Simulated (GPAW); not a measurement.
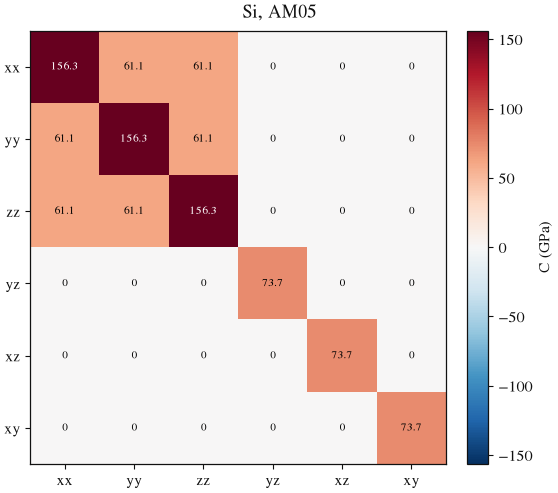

Calculation (GPAW 26.7.0): PAW DFT in plane waves, on a grid or in atomic orbitals, no spin polarisation; elastic constants in Voigt order on the axes of the given cell. Level: AM05.

```
         setting                                                value
          k mesh                                                8×8×8
     occupations                                          Fermi–Dirac
  smearing width                                              0.05 eV
      potentials  PAW data sets made by gpaw setup for the functional
     wave cutoff                                               600 eV
         read at                                         relaxed cell
program settings                              basis pw, grid held yes
```

The given structure:
```xyz
2
Lattice="0.0000 2.7200 2.7200 2.7200 0.0000 2.7200 2.7200 2.7200 0.0000" Properties=species:S:1:pos:R:3 pbc="T T T"
Si    2.7200    2.7200    2.7200
Si    4.0801    4.0801    4.0801
```

Stiffness matrix in Voigt order for Si, space group Fd-3m (No. 227).

The cell shown is the relaxed one, at which the result was read.

All six eigenvalues of the matrix are positive (the least is 73.7 GPa), so the crystal is mechanically stable. Over all directions E runs from 122 to 175 GPa, a ratio of 1.43. E is 122 GPa along x, y and z alike, and 175 GPa along the body diagonal x + y + z. The Hill averages are K = 93 GPa and G = 62 GPa; K/G = 1.50.

The AM05 elastic-constant run behind this (2 atoms in its input) took 3.6 min (wall time) on one thread of Arm Neoverse V1. The host was shared with other jobs, which can slow a run.
